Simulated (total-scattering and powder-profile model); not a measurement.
# How small crystallites broaden the lines of NaCH₅O₄

NaCH₅O₄ in the orthorhombic space group Cmce, with a = 7.162 Å, b = 14.641 Å and c = 8.822 Å (computed by DFT). The lines were simulated for Cu Kα₁ and Kα₂ radiation with everything equal but the crystallites: large ones, ones of 50 nm and 20 nm, and ones with a microstrain of 0.4 %. The left panel shows the shape that the simulation gives one line, without its neighbours; the right one shows the widths of all lines. All widths are those of the Kα₁ line alone; the Kα₂ line beside it widens the peak that is measured.

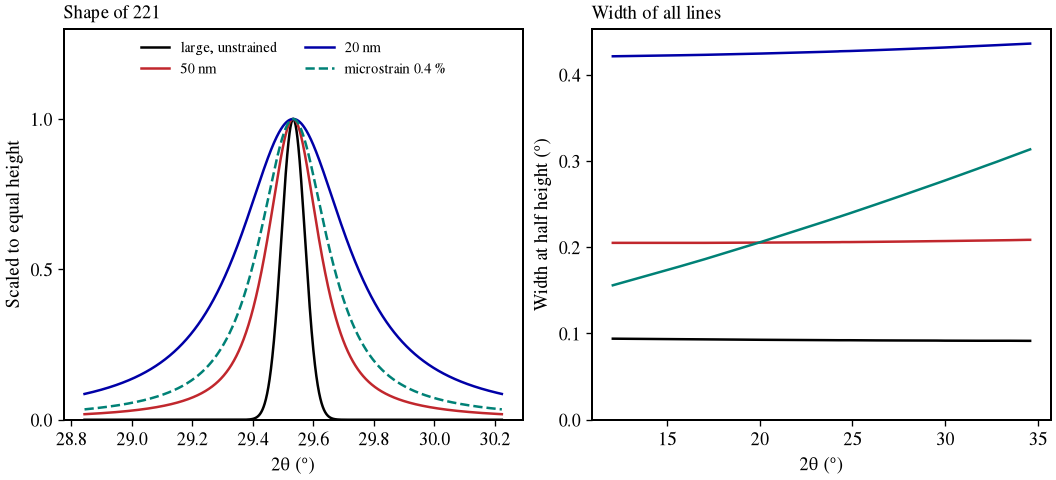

(221) at 29.5° is 0.092° wide for large, unstrained crystallites, which is the instrument's share, and 0.431° for crystallites of 20 nm. Scherrer's formula D = 0.9λ/(β cos θ), with the difference of 0.339° as β, gives 24 nm against the 20 nm put in; the two widths don't simply add, since the instrument's part is Gaussian and that of the size Lorentzian. Microstrain, a spread of the lattice constants, broadens lines by 4ε tan θ and so acts most at high angles (0.156° to 0.314° wide over this range at 0.4 %), while the size broadens them by 1/cos θ, nearly evenly at low angles. That difference tells the two apart. The run says nothing on whether this crystal structure is the stable one.
